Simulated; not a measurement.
**ScAl$_{3}$: geometry relaxation (part 1 of 2)**

ScAl$_{3}$ (I4/mmm, 4 atoms in the cell), computed with DFT PBEsol, scalar-relativistic, plane waves, PAW, no spin polarisation.

The structure derives from a Materials Project entry. It belongs to a series of runs on one base structure; here: relaxed at 5 GPa. Figures and captions count atoms from 1; the log counts them from 0 in places.

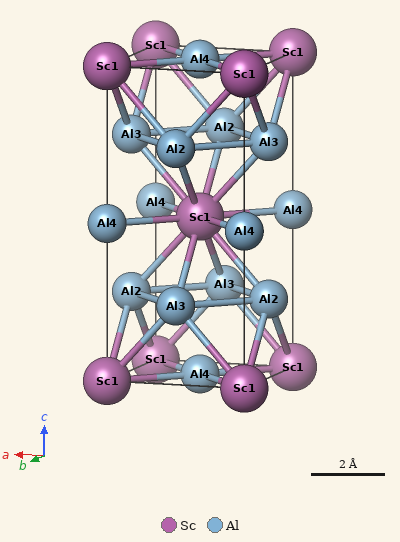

Figure 1. The starting structure (ball-and-stick view of the cell 2 times as large as that of the calculation, set on its symmetry axes, seen at an oblique angle; atoms are numbered from 1 in the order of the input).

Input:
```yaml
crystal:
  lattice:
    - [-1.9964968172, 1.9964968172, 4.3700212959]
    - [1.9964968172, -1.9964968172, 4.3700212959]
    - [1.9964968172, 1.9964968172, -4.3700212959]
  atoms:
    - { symbol: Sc, position: [0.0, 0.0, 0.0] }
    - { symbol: Al, position: [0.75, 0.25, 0.5] }
    - { symbol: Al, position: [0.25, 0.75, 0.5] }
    - { symbol: Al, position: [0.5, 0.5, 0.0] }
basis:
  ecutwfc: 420
kpoints:
  mp_grid: { grid: [14, 14, 14] }
hamiltonian:
  xc: pbesol
scf:
  occupations: { method: fermi_dirac, width: 0.15 }
output:
  forces: true
  stress: true
  eigenvalues: true
  write_density: true
  write_potential: true
  elf: true
  volumetric_format: npy
relax:
  adjacent_minimum: "off"
  f_tol: 0.001
  max_steps: 60
  cell: { stress_tol: 0.02, p_target: 5.0 }
```

Run as:
```bash
dft run input.yaml --threads 1 --pin off --max-ram 3072MiB --backend cpu --events-out ev --progress --plain --runs-dir out
```

Output:
```
band count auto-derived: 15 (N_el = 20.0; filled up to band 10; 14 by the electrons, moments and atoms)
Engine: dft, x86_64-unknown-linux-gnu
Pseudopotentials: kind: paw
Pseudopotential: Sc, paw, valence charge 11, recommended cutoff 420 eV (normal), Sc.paw
Pseudopotential: Al, paw, valence charge 3, recommended cutoff 420 eV (normal), Al.paw
Functional definition: PBEsol
  exchange = pbesol_x
  correlation = pbesol_c
Crystal: 4 atoms, lattice volume = 69.676 Å³
Basis set: ecut = 420 eV, 1363 PW (Γ), exchange–correlation on 72×72×72 points (8 copies of the dense FFT grid, shifted against one another)
Bands: 15, of which v1, the nominal top of the filled ones, is band 10 counted from 1 (9 counted from 0)
Symmetry: 16 space group operations
Space group: I4/mmm (ITA 139), of the structure as read, at distance tolerance 4.1e-5 Å
k-points: 244 of 2744
Non-local potential: Sc, projectors of the file, l = 0: 3, l = 1: 2, l = 2: 3, l = 3: 1
Non-local potential: Al, projectors of the file, l = 0: 2, l = 1: 2, l = 2: 1
PAW form: soft (Blöchl's): semilocal exchange-correlation on the pseudo side does not see the compensation charge
PAW frozen core: Sc, regenerated for the run's functional, and the local potential with it (the file was generated under x = pbe(κ = 0.804, μ = 0.2195149727645171), c = pbe(β = 0.06672455060314922))
PAW frozen core: Al, regenerated for the run's functional, and the local potential with it (the file was generated under x = pbe(κ = 0.804, μ = 0.2195149727645171), c = pbe(β = 0.06672455060314922))
PAW one-centre angular grid: Sc, 590 points (default); XC on 64 Gauss nodes
PAW one-centre angular grid: Al, 110 points (default); XC on 64 Gauss nodes
Initial density: superposition of atomic densities (neutral atoms: chi_scale 0, normalization atom), corrected by the library's trained network
Initial wavefunctions: pseudopotential atomic-orbital guess
Functional: x = pbesol(κ = 0.804, μ = 0.12345679012345678), c = pbesol(β = 0.046)
SCF iter   1: F=—  HF=-3686.601115 eV  |F-HF|=—  |Δ(HF+E_count)|=         —  Δρ=3.71e-3  dr2=1.31e-2  ethr=1.77e-3  ⟨swp⟩=5.4  Hψ=21283  notcnv=0
preconditioner: auto → Kerker (q_TF=auto, 2.216 Å⁻¹)  [metal: Δε(μ)=0.008 eV  Ē_g=5.743 eV  σ=0.150 eV  W_gap=0.01  n_scr=10 (ndim 8)  ℏωp=15.4 eV  f_vac=0.000  D(μ)=2.09/eV (n_scr^D=14)]
SCF iter   2: F=—  HF=-3686.597740 eV  |F-HF|=—  |Δ(HF+E_count)|=   3.38e-3  Δρ=1.43e-3  dr2=2.56e-3  ethr=6.55e-5  ⟨swp⟩=1.8  Hψ=7260  notcnv=0
SCF iter   3: F=—  HF=-3686.597155 eV  |F-HF|=—  |Δ(HF+E_count)|=   5.85e-4  Δρ=6.26e-4  dr2=5.43e-4  ethr=1.28e-5  ⟨swp⟩=1.7  Hψ=4439  notcnv=0
SCF iter   4: F=—  HF=-3686.597000 eV  |F-HF|=—  |Δ(HF+E_count)|=   1.55e-4  Δρ=6.38e-5  dr2=3.21e-6  ethr=2.72e-6  ⟨swp⟩=2.0  Hψ=4900  notcnv=0
SCF iter   5: F=—  HF=-3686.597005 eV  |F-HF|=—  |Δ(HF+E_count)|=   5.19e-6  Δρ=1.48e-5  dr2=1.71e-7  ethr=1.60e-8  ⟨swp⟩=2.3  Hψ=5212  notcnv=0
SCF iter   6: F=-3686.597005 eV  HF=-3686.597005 eV  |F-HF|=4.58e-9  |Δ(HF+E_count)|=   2.94e-8  Δρ=2.61e-6  dr2=5.78e-9  ethr=5.00e-10  ⟨swp⟩=7.5  Hψ=21706  notcnv=0
SCF 1 converged in 6 iterations: F = -3686.597005 eV  dr2 = 5.78e-9
  greatest PAW one-centre occupation: 0.998 electrons in one spin orbital (limit 2), on the Sc atom at site 0 (counted from 0), in its partial waves of l = 0
relax step   1: F+E_penalty+E_count = -3686.59700520 eV  Δ(F+E_penalty+E_count) = +0.000e0 eV  max|allowed force component| = 1.214e-17 eV/Å  Δτ_max = 0.0000 Å  P = +0.001 GPa  Ω = 69.676 Å³  (6 SCF iters, dr2 threshold 1.00e-7 eV, accepted)
Crystal: 4 atoms, lattice volume = 62.656 Å³
Basis set: ecut = 420 eV, 1249 PW (Γ), exchange–correlation on 72×72×72 points (8 copies of the dense FFT grid, shifted against one another)
Initial density: handed on by an earlier stage of this run
Initial wavefunctions: those handed on with the density
iter 1 solved again at ethr=1.25e-4 eV; its pass at ethr=3.10e-3 eV (dr2=2.49e-2 eV) is discarded
SCF iter   1: F=—  HF=-3686.377643 eV  |F-HF|=—  |Δ(HF+E_count)|=         —  Δρ=4.12e-3  dr2=2.49e-2  ethr=1.25e-4  ⟨swp⟩=1.0  Hψ=26569  notcnv=0
preconditioner: auto → Kerker (q_TF=auto, 2.255 Å⁻¹)  [metal: Δε(μ)=0.015 eV  Ē_g=6.081 eV  σ=0.150 eV  W_gap=0.02  n_scr=10 (ndim 8)  ℏωp=16.3 eV  f_vac=0.000  D(μ)=2.07/eV (n_scr^D=14)]
SCF iter   2: F=—  HF=-3686.370978 eV  |F-HF|=—  |Δ(HF+E_count)|=   6.67e-3  Δρ=1.98e-3  dr2=4.82e-3  ethr=1.25e-4  ⟨swp⟩=2.0  Hψ=4169  notcnv=0
SCF iter   3: F=—  HF=-3686.368604 eV  |F-HF|=—  |Δ(HF+E_count)|=   2.37e-3  Δρ=7.63e-4  dr2=6.91e-4  ethr=2.41e-5  ⟨swp⟩=1.9  Hψ=4877  notcnv=0
SCF iter   4: F=—  HF=-3686.368333 eV  |F-HF|=—  |Δ(HF+E_count)|=   2.71e-4  Δρ=1.70e-4  dr2=1.98e-5  ethr=3.45e-6  ⟨swp⟩=2.2  Hψ=4929  notcnv=0
SCF iter   5: F=—  HF=-3686.368335 eV  |F-HF|=—  |Δ(HF+E_count)|=   2.10e-6  Δρ=1.69e-5  dr2=1.15e-7  ethr=2.00e-9  ⟨swp⟩=6.4  Hψ=25053  notcnv=0
SCF iter   6: F=-3686.368335 eV  HF=-3686.368335 eV  |F-HF|=2.85e-9  |Δ(HF+E_count)|=   2.59e-9  Δρ=2.61e-6  dr2=4.08e-9  ethr=5.73e-10  ⟨swp⟩=4.5  Hψ=18512  notcnv=0
SCF 2 converged in 6 iterations: F = -3686.368335 eV  dr2 = 4.08e-9
relax step   2: F+E_penalty+E_count = -3686.36833480 eV  Δ(F+E_penalty+E_count) = +2.287e-1 eV  max|allowed force component| = 1.735e-18 eV/Å  Δτ_max = 0.0000 Å  P = +11.399 GPa  Ω = 62.656 Å³  energy of the carried Pulay correction = +2.068e-3 eV  (6 SCF iters, dr2 threshold 4.00e-7 eV, rejected (line search))
Crystal: 4 atoms, lattice volume = 66.426 Å³
Basis set: ecut = 420 eV, 1331 PW (Γ), exchange–correlation on 72×72×72 points (8 copies of the dense FFT grid, shifted against one another)
iter 1 solved again at ethr=4.51e-5 eV; its pass at ethr=3.10e-3 eV (dr2=9.02e-3 eV) is discarded
SCF iter   1: F=—  HF=-3686.556467 eV  |F-HF|=—  |Δ(HF+E_count)|=         —  Δρ=2.39e-3  dr2=9.02e-3  ethr=4.51e-5  ⟨swp⟩=1.0  Hψ=26084  notcnv=0
preconditioner: auto → Kerker (q_TF=auto, 2.234 Å⁻¹)  [metal: Δε(μ)=0.002 eV  Ē_g=5.924 eV  σ=0.150 eV  W_gap=0.00  n_scr=10 (ndim 8)  ℏωp=15.8 eV  f_vac=0.000  D(μ)=2.06/eV (n_scr^D=14)]
SCF iter   2: F=—  HF=-3686.554167 eV  |F-HF|=—  |Δ(HF+E_count)|=   2.30e-3  Δρ=1.14e-3  dr2=1.70e-3  ethr=4.51e-5  ⟨swp⟩=2.0  Hψ=4197  notcnv=0
SCF iter   3: F=—  HF=-3686.553370 eV  |F-HF|=—  |Δ(HF+E_count)|=   7.97e-4  Δρ=4.45e-4  dr2=2.46e-4  ethr=8.48e-6  ⟨swp⟩=1.7  Hψ=4616  notcnv=0
SCF iter   4: F=—  HF=-3686.553273 eV  |F-HF|=—  |Δ(HF+E_count)|=   9.70e-5  Δρ=9.84e-5  dr2=7.39e-6  ethr=1.23e-6  ⟨swp⟩=2.3  Hψ=4970  notcnv=0
SCF iter   5: F=—  HF=-3686.553280 eV  |F-HF|=—  |Δ(HF+E_count)|=   6.90e-6  Δρ=1.23e-5  dr2=7.47e-8  ethr=3.70e-8  ⟨swp⟩=2.7  Hψ=6148  notcnv=0
SCF iter   6: F=—  HF=-3686.553280 eV  |F-HF|=—  |Δ(HF+E_count)|=   1.68e-7  Δρ=1.17e-6  dr2=8.22e-10  ethr=3.74e-10  ⟨swp⟩=2.2  Hψ=6092  notcnv=0
SCF iter   7: F=—  HF=-3686.553280 eV  |F-HF|=—  |Δ(HF+E_count)|=  1.07e-10  Δρ=3.26e-7  dr2=1.10e-10  ethr=4.11e-12  ⟨swp⟩=2.0  Hψ=6152  notcnv=0
SCF iter   8: F=-3686.553280 eV  HF=-3686.553280 eV  |F-HF|=9.09e-13  |Δ(HF+E_count)|=  2.27e-11  Δρ=2.54e-8  dr2=5.43e-13  ethr=1.00e-12  ⟨swp⟩=3.8  Hψ=14493  notcnv=0
SCF 3 converged in 8 iterations: F = -3686.553280 eV  dr2 = 5.43e-13
relax step   3: F+E_penalty+E_count = -3686.55328008 eV  Δ(F+E_penalty+E_count) = +4.373e-2 eV  max|allowed force component| = 1.041e-17 eV/Å  Δτ_max = 0.0000 Å  P = +4.583 GPa  Ω = 66.426 Å³  energy of the carried Pulay correction = +9.355e-4 eV  (8 SCF iters, accepted)
Crystal: 4 atoms, lattice volume = 66.169 Å³
Basis set: ecut = 420 eV, 1323 PW (Γ), exchange–correlation on 72×72×72 points (8 copies of the dense FFT grid, shifted against one another)
iter 1 solved again at ethr=1.84e-7 eV; its pass at ethr=3.10e-3 eV (dr2=3.69e-5 eV) is discarded
SCF iter   1: F=—  HF=-3686.545677 eV  |F-HF|=—  |Δ(HF+E_count)|=         —  Δρ=1.55e-4  dr2=3.99e-5  ethr=1.84e-7  ⟨swp⟩=2.0  Hψ=22405  notcnv=0
preconditioner: auto → Kerker (q_TF=auto, 2.235 Å⁻¹)  [metal: Δε(μ)=0.010 eV  Ē_g=5.914 eV  σ=0.150 eV  W_gap=0.02  n_scr=10 (ndim 8)  ℏωp=15.8 eV  f_vac=0.000  D(μ)=2.07/eV (n_scr^D=14)]
SCF iter   2: F=—  HF=-3686.545678 eV  |F-HF|=—  |Δ(HF+E_count)|=   1.18e-6  Δρ=7.28e-5  dr2=7.36e-6  ethr=1.84e-7  ⟨swp⟩=2.1  Hψ=4271  notcnv=0
SCF iter   3: F=—  HF=-3686.545675 eV  |F-HF|=—  |Δ(HF+E_count)|=   3.43e-6  Δρ=2.92e-5  dr2=1.14e-6  ethr=3.68e-8  ⟨swp⟩=1.9  Hψ=4884  notcnv=0
SCF iter   4: F=-3686.545675 eV  HF=-3686.545675 eV  |F-HF|=2.28e-8  |Δ(HF+E_count)|=   4.42e-7  Δρ=6.64e-6  dr2=3.36e-8  ethr=2.00e-9  ⟨swp⟩=7.7  Hψ=20666  notcnv=0
SCF 4 converged in 4 iterations: F = -3686.545675 eV  dr2 = 3.36e-8
relax step   4: F+E_penalty+E_count = -3686.54567457 eV  Δ(F+E_penalty+E_count) = +7.606e-3 eV  max|allowed force component| = 1.214e-17 eV/Å  Δτ_max = 0.0000 Å  P = +4.993 GPa  Ω = 66.169 Å³  energy of the carried Pulay correction = +1.011e-3 eV  (4 SCF iters, dr2 threshold 4.00e-7 eV, accepted)
Initial wavefunctions: pseudopotential atomic-orbital guess (no wavefunctions were taken with the density)
iter 1 solved again at ethr=2.43e-8 eV; its pass at ethr=3.10e-3 eV (dr2=4.87e-6 eV) is discarded
SCF iter   1: F=—  HF=-3686.544878 eV  |F-HF|=—  |Δ(HF+E_count)|=         —  Δρ=4.48e-5  dr2=1.86e-7  ethr=2.43e-8  ⟨swp⟩=2.6  Hψ=29839  notcnv=0
preconditioner: auto → Kerker (q_TF=auto, 2.235 Å⁻¹)  [metal: Δε(μ)=0.010 eV  Ē_g=5.915 eV  σ=0.150 eV  W_gap=0.02  n_scr=10 (ndim 8)  ℏωp=15.8 eV  f_vac=0.000  D(μ)=2.07/eV (n_scr^D=14)]
SCF iter   2: F=—  HF=-3686.544889 eV  |F-HF|=—  |Δ(HF+E_count)|=   1.12e-5  Δρ=2.39e-5  dr2=6.95e-8  ethr=9.28e-10  ⟨swp⟩=2.0  Hψ=6113  notcnv=0
SCF iter   3: F=—  HF=-3686.544889 eV  |F-HF|=—  |Δ(HF+E_count)|=   5.73e-8  Δρ=2.79e-6  dr2=5.13e-9  ethr=3.47e-10  ⟨swp⟩=2.6  Hψ=5501  notcnv=0
SCF iter   4: F=—  HF=-3686.544889 eV  |F-HF|=—  |Δ(HF+E_count)|=  9.08e-10  Δρ=5.75e-7  dr2=2.09e-10  ethr=2.57e-11  ⟨swp⟩=2.7  Hψ=6297  notcnv=0
SCF iter   5: F=-3686.544889 eV  HF=-3686.544889 eV  |F-HF|=1.82e-12  |Δ(HF+E_count)|=  1.64e-11  Δρ=8.59e-8  dr2=3.88e-12  ethr=1.00e-12  ⟨swp⟩=3.4  Hψ=15057  notcnv=0
SCF 5 converged in 5 iterations: F = -3686.544889 eV  dr2 = 3.88e-12
relax step   5: F+E_penalty+E_count = -3686.54488937 eV  Δ(F+E_penalty+E_count) = +7.852e-4 eV  max|allowed force component| = 5.204e-18 eV/Å  Δτ_max = 0.0000 Å  P = +4.972 GPa  Ω = 66.169 Å³  stress off target by 2.96e-2 GPa  SCF on the basis re-selected at this cell (its energy is not comparable with the rows above)  (5 SCF iters)
basis re-selected at this cell: Δ(F+E_penalty+E_count) = +7.852e-4 eV, ΔP = -0.021 GPa vs the last step (what re-selecting the basis moved, of the pressure what is left beyond the Pulay correction that the steps carried, after the strain that the cell walked since its last selection, with what the two solves' SCF thresholds leave and, on support functions, any second-order correction that the steps lacked; it is no measure of the basis error at this ecutwfc). This SCF's stress stands 2.96e-2 GPa from its target on what of the cell is left free (relax.cell.stress_tol is 2.00e-2 GPa) and its largest allowed force component is 5.20e-18 eV/Å (relax.f_tol is 1.00e-3 eV/Å): not within both, so this SCF does not close the relaxation
Crystal: 4 atoms, lattice volume = 66.152 Å³
iter 1 solved again at ethr=7.71e-10 eV; its pass at ethr=3.10e-3 eV (dr2=1.54e-7 eV) is discarded
SCF iter   1: F=—  HF=-3686.544357 eV  |F-HF|=—  |Δ(HF+E_count)|=         —  Δρ=1.01e-5  dr2=1.66e-7  ethr=7.71e-10  ⟨swp⟩=2.0  Hψ=22394  notcnv=0
preconditioner: auto → Kerker (q_TF=auto, 2.235 Å⁻¹)  [metal: Δε(μ)=0.010 eV  Ē_g=5.916 eV  σ=0.150 eV  W_gap=0.02  n_scr=10 (ndim 8)  ℏωp=15.8 eV  f_vac=0.000  D(μ)=2.07/eV (n_scr^D=14)]
SCF iter   2: F=—  HF=-3686.544368 eV  |F-HF|=—  |Δ(HF+E_count)|=   1.12e-5  Δρ=4.85e-6  dr2=3.15e-8  ethr=7.71e-10  ⟨swp⟩=2.2  Hψ=4471  notcnv=0
SCF iter   3: F=—  HF=-3686.544368 eV  |F-HF|=—  |Δ(HF+E_count)|=   1.47e-8  Δρ=1.90e-6  dr2=4.62e-9  ethr=1.57e-10  ⟨swp⟩=1.9  Hψ=4917  notcnv=0
SCF iter   4: F=-3686.544368 eV  HF=-3686.544368 eV  |F-HF|=9.46e-11  |Δ(HF+E_count)|=   1.80e-9  Δρ=4.25e-7  dr2=1.39e-10  ethr=1.09e-11  ⟨swp⟩=5.8  Hψ=14414  notcnv=0
SCF 6 converged in 4 iterations: F = -3686.544368 eV  dr2 = 1.39e-10
relax step   6: F+E_penalty+E_count = -3686.54436844 eV  Δ(F+E_penalty+E_count) = +5.209e-4 eV  max|allowed force component| = 5.204e-18 eV/Å  Δτ_max = 0.0000 Å  P = +5.000 GPa  Ω = 66.152 Å³  energy of the carried Pulay correction = +5.299e-6 eV  (4 SCF iters, dr2 threshold 2.19e-9 eV, accepted)
iter 1 solved again at ethr=2.42e-8 eV; its pass at ethr=3.10e-3 eV (dr2=4.83e-6 eV) is discarded
SCF iter   1: F=—  HF=-3686.544351 eV  |F-HF|=—  |Δ(HF+E_count)|=         —  Δρ=6.29e-7  dr2=2.04e-10  ethr=2.42e-8  ⟨swp⟩=2.6  Hψ=29829  notcnv=0
eigensolver tolerance schedule: the retry pair's looser diagonalisation over-reported the residual by 23679.51 of it (diagonalisation noise at 0.23 of the residual, at the tolerance the schedule requests for it); recorded, not acted on — ethr = c·dr2/N_el stays at c = 1.0e-1
SCF iter   2: F=—  HF=-3686.544362 eV  |F-HF|=—  |Δ(HF+E_count)|=   1.17e-5  Δρ=3.09e-7  dr2=5.10e-11  ethr=1.02e-12  ⟨swp⟩=3.2  Hψ=7143  notcnv=0
SCF iter   3: F=—  HF=-3686.544362 eV  |F-HF|=—  |Δ(HF+E_count)|=  1.68e-11  Δρ=1.48e-7  dr2=1.31e-11  ethr=1.00e-12  ⟨swp⟩=1.0  Hψ=3660  notcnv=0
SCF iter   4: F=-3686.544362 eV  HF=-3686.544362 eV  |F-HF|=4.55e-13  |Δ(HF+E_count)|=  6.37e-12  Δρ=1.80e-8  dr2=2.58e-13  ethr=1.00e-12  ⟨swp⟩=4.3  Hψ=12383  notcnv=0
SCF 7 converged in 4 iterations: F = -3686.544362 eV  dr2 = 2.58e-13
relax step   7: F+E_penalty+E_count = -3686.54436246 eV  Δ(F+E_penalty+E_count) = +5.981e-6 eV  max|allowed force component| = 1.735e-18 eV/Å  Δτ_max = 0.0000 Å  P = +5.000 GPa  Ω = 66.152 Å³  stress off target by 5.37e-4 GPa  SCF on the basis re-selected at this cell (its energy is not comparable with the rows above)  (4 SCF iters)
```

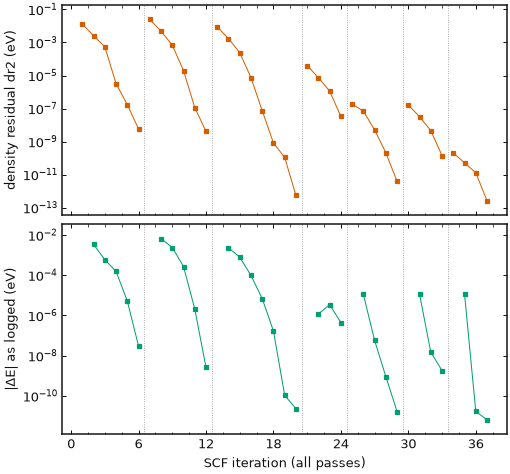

Figure 2. Convergence of the self-consistent field: density residual dr2 and size of the energy change against the SCF iteration. The dotted lines part the SCF passes of the relaxation: geometry steps, rejected trials and re-solves on a re-selected basis. The 7 passes take 4 to 8 iterations each, 37 in all.

The PBEsol cell relaxation behind this (4 atoms in its input) took 2.1 min (wall time) on one thread of AMD EPYC 7R43 (Zen 3), with a peak memory of 0.59 GiB. The host was shared, and the program was a development build.
